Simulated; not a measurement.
# Band structure of Al₂O₃ by PBEsol and r²SCAN

Al₂O₃, trigonal, space group R3m (No. 160), with a = 3.016 Å and c = 17.320 Å. The same cell and path were run with PBEsol and r²SCAN. Each set has its zero at its own valence-band top.

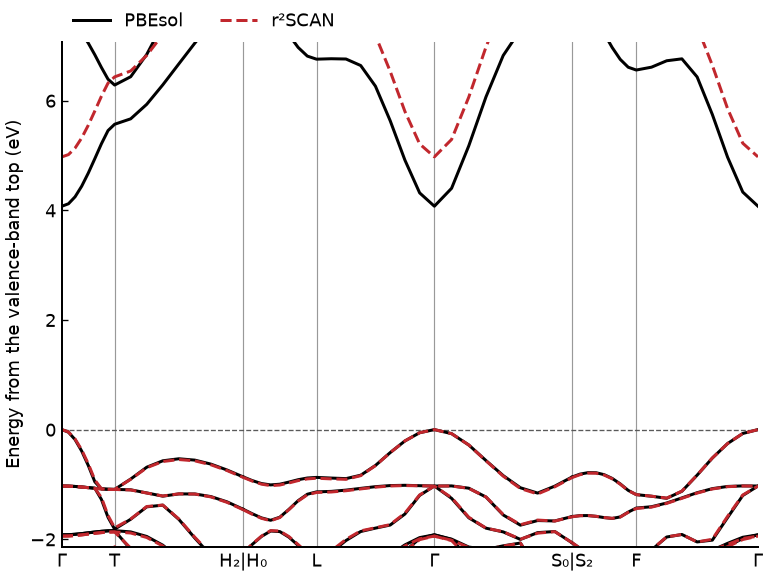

| functional | gap on the path (eV) | smallest vertical gap (eV) | valence top | conduction bottom |
| --- | --- | --- | --- | --- |
| PBEsol | 4.07 | 4.07 | Γ | Γ |
| r²SCAN | 4.97 | 4.97 | Γ | Γ |

r²SCAN gives the widest gap on this path, 4.97 eV, and PBEsol the narrowest, 4.07 eV: 0.90 eV apart. Both band edges stay at the same points. Al₂O₃ normally takes another structure (R3̄c).

Unless a measurement is named, the values are calculated.

What the underlying runs cost (SCF, dense-mesh levels and bands, from a saved state, Al2O3, 5 atoms, k-mesh 9×9×9, cutoff 600 eV, dense mesh 12×12×12), all on 4 threads of Arm Neoverse V2, shared host:

| level | wall time |
| --- | --- |
| PBEsol | 7.6 s |
| r2SCAN | 11 s |

Each time is that of one step. Some steps read the files of earlier runs, which need not all be listed here.
